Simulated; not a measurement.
BaO

Input file:

```
crystal:
  lattice:
    - [0.0, 2.7866632389, 2.7866632389]
    - [2.7866632389, 0.0, 2.7866632389]
    - [2.7866632389, 2.7866632389, 0.0]
  atoms:
    - { symbol: Ba, position: [0.0, 0.0, 0.0] }
    - { symbol: O, position: [0.5, 0.5, 0.5] }
basis:
  ecutwfc: 420
kpoints:
  mp_grid: { grid: [8, 8, 8] }
  band_path:
    path:
      - [[0.0, 0.0, 0.0], [0.5, 0.0, 0.5], [0.625, 0.25, 0.625]]
      - [[0.375, 0.375, 0.75], [0.0, 0.0, 0.0], [0.5, 0.5, 0.5], [0.5, 0.25, 0.75], [0.5, 0.0, 0.5]]
    npoints: 10
hamiltonian:
  xc: pbe
scf:
  occupations: { method: gaussian, width: 0.02 }
output:
  forces: true
  stress: true
  eigenvalues: true
  populations: true
  dos: { projected: true, de: 0.02 }
  bader: false
  write_density: true
  write_potential: true
  elf: true
  volumetric_format: npy
magnetization:
  noncollinear: true
  spin_orbit: true
```

Command:

```sh
dft run input.yaml --threads 1 --pin off --max-ram 2560MiB --backend cpu --events-out ev --progress --plain --runs-dir out
```

Below, planes, directions and counts refer to the conventional cell (a = 5.57 Å, b = 5.57 Å, c = 5.57 Å, α = 90.00°, β = 90.00°, γ = 90.00°).

Space group Fm-3m.

Theory: DFT PBE, spin-orbit coupling, plane waves, PAW.

In a PAW calculation such maps are meaningful between the atoms, not at the nuclei.

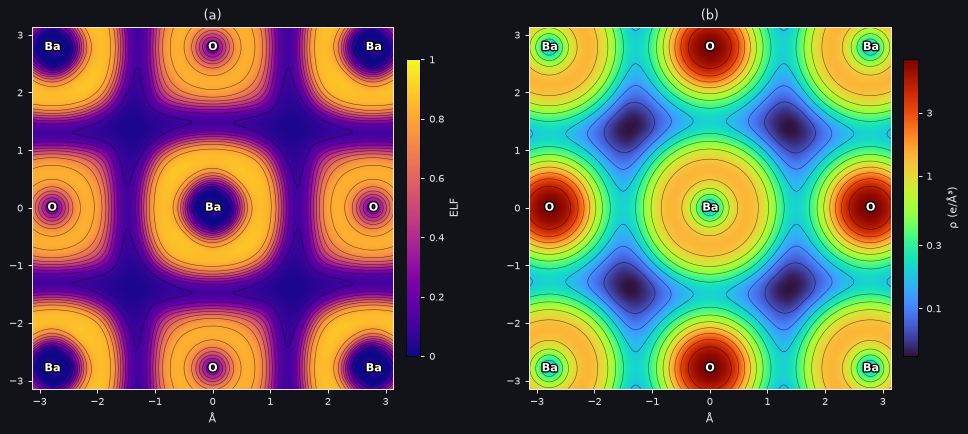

Figure 1. (a) ELF; (b) valence charge density (pseudo) on the (100) plane of the conventional cell.

Q: What does the map show?

A:
- The plane passes through Ba and O nuclei.
- Ba–O (2.79 Å): ρ is about 0.22 e/Å³ halfway; the ELF is about 0.15 at the midpoint; a largely ionic contact.
- Between the atoms the lowest density in this plane is 0.04 e/Å³.
- The features right at Ba lie inside the PAW spheres, where the map follows smoothed inner orbitals and isn't to be read closely.

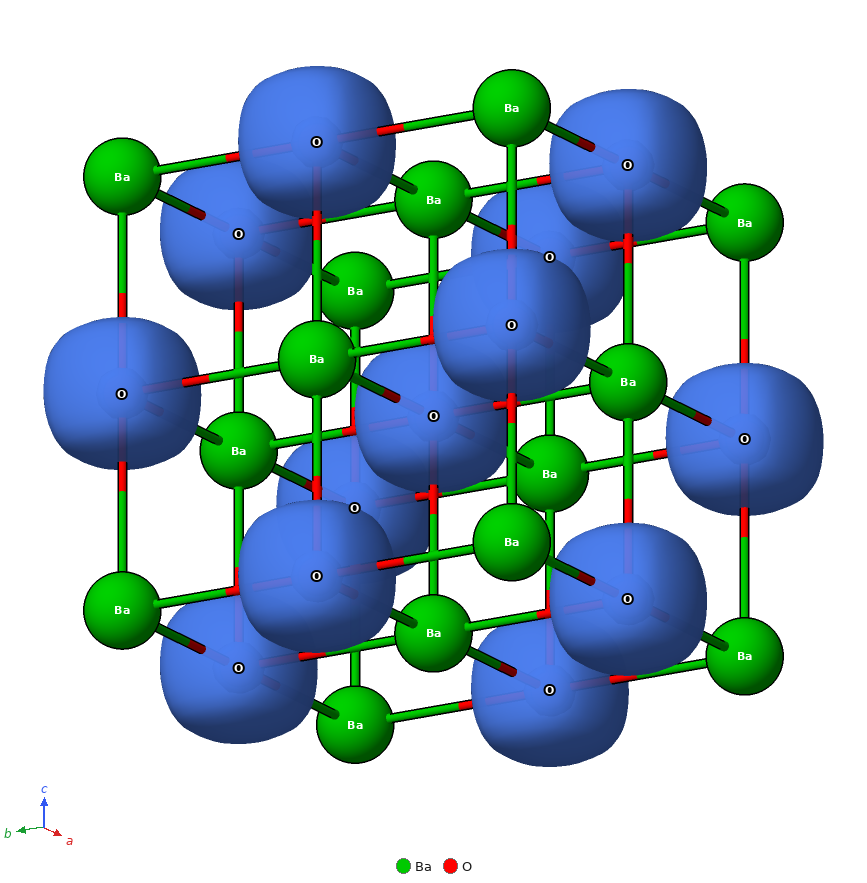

Figure 2. Isosurface of the electron localisation function at 0.65 (blue), seen at an oblique angle. Core shells and regions of very low density are left out. Sticks mark near contacts.

Q: What do the ELF domains correspond to?

A: The surface consists of four regions wrapped around O (the valence shell of each), counted in one cell of 8 atoms. Any copies at cell faces, edges or corners count once.

Q: Metal or insulator at this level of theory?

A: It is gapped, with a Kohn–Sham gap of 2.1 eV on the k-point mesh (the band edges may lie off the mesh, which would make the gap smaller).

Time and hardware: the PBE single point with spin-orbit coupling behind this (2 atoms in its input) took 8 s of wall time on one thread of Intel Xeon Platinum 8559C (Emerald Rapids). The host was shared with other jobs. The program was a development build.
